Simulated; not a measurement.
# V3GaN4: the cost of one run

Method: DFT PBEsol, scalar-relativistic, plane waves, PAW.

1 further run of the same task is left out (set aside as unsound or not needed).

## Step 1: The starting structure

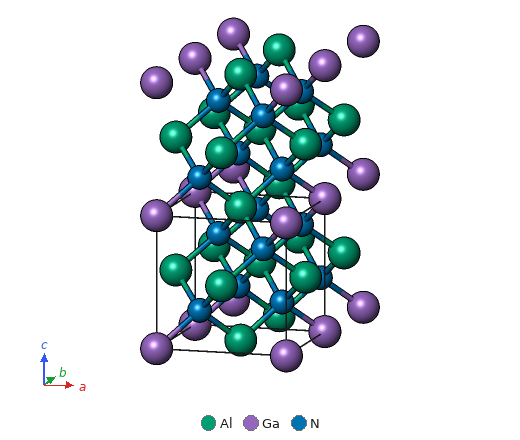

Start, viewed slightly off an axis; aluminium teal, gallium purple, nitrogen blue. 1×2×2 cells are drawn. Atoms on the faces are drawn again on the opposite ones.

As a file:

```
CELL_PARAMETERS angstrom
4.40699 0.00000 0.00000
0.00000 4.40699 0.00000
0.00000 0.00000 4.40699
ATOMIC_POSITIONS crystal
Al 0.50000 0.50000 0.00000
Al 0.50000 0.00000 0.50000
Al 0.00000 0.50000 0.50000
Ga 0.00000 0.00000 0.00000
N 0.74471 0.74471 0.25529
N 0.74471 0.25529 0.74471
N 0.25529 0.74471 0.74471
N 0.25529 0.25529 0.25529
```

It goes back to an entry of the Materials Project, which need not be the stable form.

This cell was relaxed beforehand with the same method: volume 10.70 Å³/atom, gap on the mesh 3.32 eV.

(A quick probe on a coarse mesh, which set the mesh and smearing, is not shown.)

## Step 3: Coarse relaxation (V3GaN4, the other end member)

input.yaml reads:

```yaml
crystal:
  lattice:
    - [4.7529495703, 0.0, 0.0]
    - [0.0, 4.7529495703, 0.0]
    - [0.0, 0.0, 4.7529495703]
  atoms:
    - { symbol: V, position: [0.5, 0.5, 0.0], spin: 1.64 }
    - { symbol: V, position: [0.5, 0.0, 0.5], spin: 1.64 }
    - { symbol: V, position: [0.0, 0.5, 0.5], spin: 1.64 }
    - { symbol: Ga, position: [0.0, 0.0, 0.0] }
    - { symbol: "N", position: [0.7447077174, 0.7447077174, 0.2552922826], spin: -0.12 }
    - { symbol: "N", position: [0.7447077174, 0.2552922826, 0.7447077174], spin: -0.12 }
    - { symbol: "N", position: [0.2552922826, 0.7447077174, 0.7447077174], spin: -0.12 }
    - { symbol: "N", position: [0.2552922826, 0.2552922826, 0.2552922826], spin: -0.12 }
basis:
  ecutwfc: 420
kpoints:
  mp_grid: { grid: [4, 4, 4] }
hamiltonian:
  xc: pbesol
scf:
  occupations: { method: gaussian, width: 0.1 }
output:
  forces: true
  stress: true
  eigenvalues: true
  populations: true
magnetization:
  spin_polarized: true
relax:
  adjacent_minimum: "off"
  f_tol: 0.05
  max_steps: 60
  cell: { stress_tol: 0.5 }
```

Started as:

```
dft run input.yaml --threads 2 --pin off --max-ram 5120MiB --backend cpu --events-out ev --progress --plain --runs-dir out
```

Q: Estimate wall time and peak memory on 2 threads of Intel Xeon 6975P-C (Granite Rapids), shared host.

About 19 s, with a peak of 0.5 GiB.
